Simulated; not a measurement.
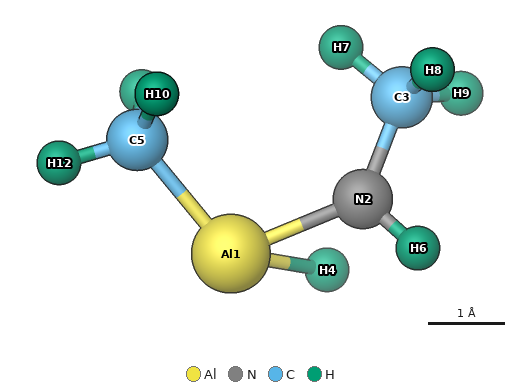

Fig. 1: The structure as given in the input (ball-and-stick view, seen on its broad side; atoms are numbered from 1 in the order of the input). Sticks mark near contacts. Bond lengths as drawn: Al–C 1.97 Å, Al–H 1.71 Å, Al–N 1.91 Å, C–H 1.09 to 1.10 Å, C–N 1.46 Å and H–N 1.01 Å.

Single-point calculation, with input and output: C₂H₈AlN

System: C₂H₈AlN.
Method: RKS PBE0-D4/def2-TZVPP.

The geometry is a transition state. The reaction was set up to form N2–H4 and to break Al1–N2 and Al1–H4 (atoms counted from 1 in the order of the input); sticks are drawn by distance alone. The geometry comes from this level: PBE0-D4/def2-TZVP.

### What the program printed
```
Functional definition: PBE0
  name "PBE0"
  cite "Adamo & Barone, J. Chem. Phys. 110, 6158 (1999) doi:10.1063/1.478522"
  cite "Perdew, Burke & Ernzerhof, Phys. Rev. Lett. 77, 3865 (1996) doi:10.1103/PhysRevLett.77.3865"
  parent pbe
  parameter a = 0.25
  parameter kappa = 0.804
  parameter beta = 0.06672455060314922
  exchange = (1 - a)*pbe_x(kappa = kappa, mu = beta*pi^2/3) + a*exact_x
  correlation = pbe_c(beta = beta)
1287 factors; their error is unknown
mean field evaluation 1: about -10268.4917 eV, gradient 8.1e1 eV
mean field evaluation 2: about -10232.5881 eV, gradient 1.4e2 eV
mean field evaluation 4: about -10282.8531 eV, gradient 1.6e1 eV
mean field evaluation 8: about -10283.4381 eV, gradient 1.0e-1 eV
mean field evaluation 16: about -10283.4427 eV, gradient 1.9e-4 eV
mean field -10283.44269278 eV, -377.9095485918 hartree, gradient 5.1e-5 eV, S^2 0.000000; 0 other end points of the search recorded, 0 dependent functions left out
reference -10283.44272682 eV, -377.9095498427 hartree; 20, 20 occupied and 227, 227 virtual orbitals, 1287 factors
Total energy: -10283.61160511 eV, -377.9157560054 hartree
```

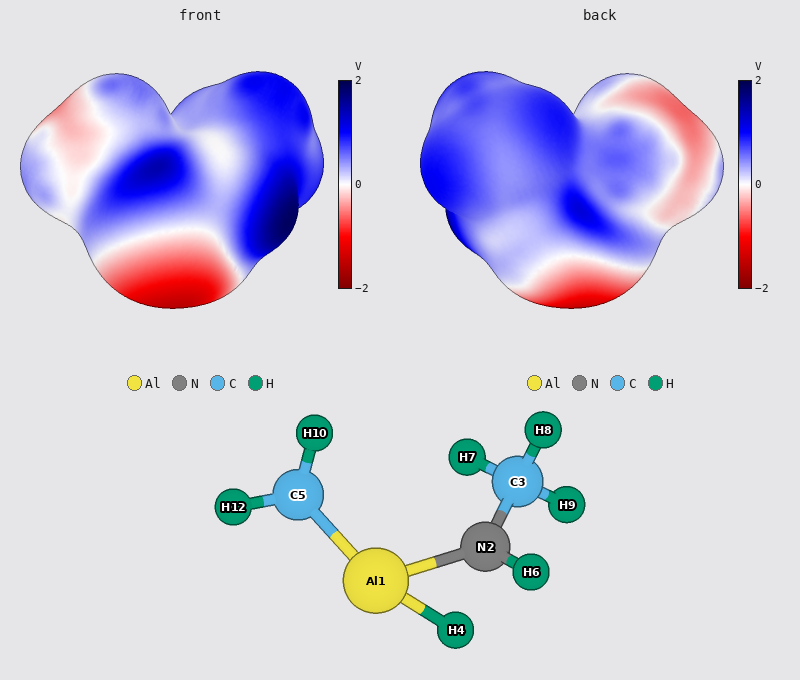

Fig. 2: The electrostatic potential painted on the density surface at 0.002 e/bohr³, seen at a tilt and from behind; red is negative and blue positive. The bare structure is drawn below in the same view.

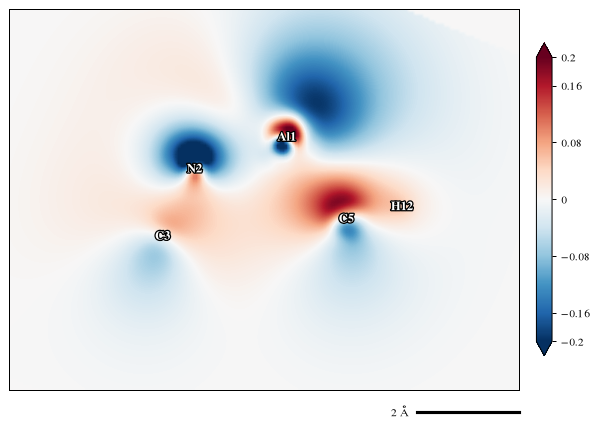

Fig. 3: One frontier orbital on the plane of atoms N2, Al1 and C5 (values in Å⁻³ᐟ²; the overall sign is arbitrary). The LUMO, at −1.37 eV. Its weight (Hirshfeld) is mainly on Al1 (55 %), N2 (15 %) and H4 (15 %).

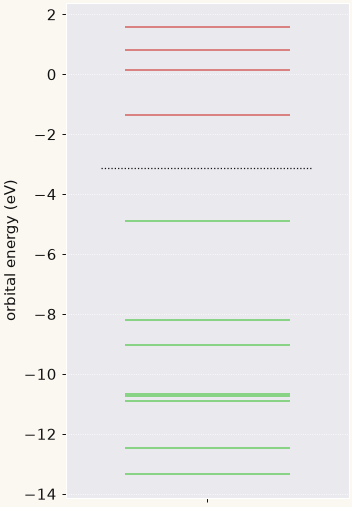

Fig. 4: Orbital energies near the frontier; the dotted line parts filled from empty levels, and levels within 0.02 eV of each other stand side by side. Highest filled −4.88 eV, lowest empty −1.37 eV, 3.51 eV apart.

This output came from the following input.

### Input
```yaml
crystal:
  periodic: [false, false, false]
  atoms:
    - {symbol: Al, position_ang: [-1.566956, -0.108055, -0.401515]}
    - {symbol: N, position_ang: [-0.362813, -0.527175, 1.016570]}
    - {symbol: C, position_ang: [1.081738, -0.396646, 1.180522]}
    - {symbol: H, position_ang: [-1.145008, -1.576570, 0.372011]}
    - {symbol: C, position_ang: [-0.560538, 0.949405, -1.730861]}
    - {symbol: H, position_ang: [-0.820130, -0.738860, 1.897467]}
    - {symbol: H, position_ang: [1.538393, -0.196308, 0.210809]}
    - {symbol: H, position_ang: [1.324599, 0.439737, 1.844771]}
    - {symbol: H, position_ang: [1.531931, -1.301618, 1.596952]}
    - {symbol: H, position_ang: [-0.115038, 1.840849, -1.274359]}
    - {symbol: H, position_ang: [0.260698, 0.341370, -2.132821]}
    - {symbol: H, position_ang: [-1.166777, 1.273870, -2.579545]}
basis:
  gaussian: {orbitals: def2-TZVPP}
hamiltonian: {xc: pbe0, dispersion: d4}
output: {orbitals: {seedname: orbitals}}
```

Run as:
```bash
dft run in.yaml --threads 4 --pin off --events-out ev --progress --plain --max-ram 9574MiB
```

### Summary

```csv
quantity,value
outcome,converged
total energy,−10283.6116 eV
mean-field energy,−10283.4427 eV
dispersion energy,−0.1689 eV
SCF solution under orbital rotations,stable
HOMO,−4.88 eV
LUMO,−1.37 eV
hardware,"4 threads of Arm Neoverse V1, 23 GiB of memory available, shared host"
wall time,2.7 s (CPU time 10 s)
peak memory,0.52 GiB
```
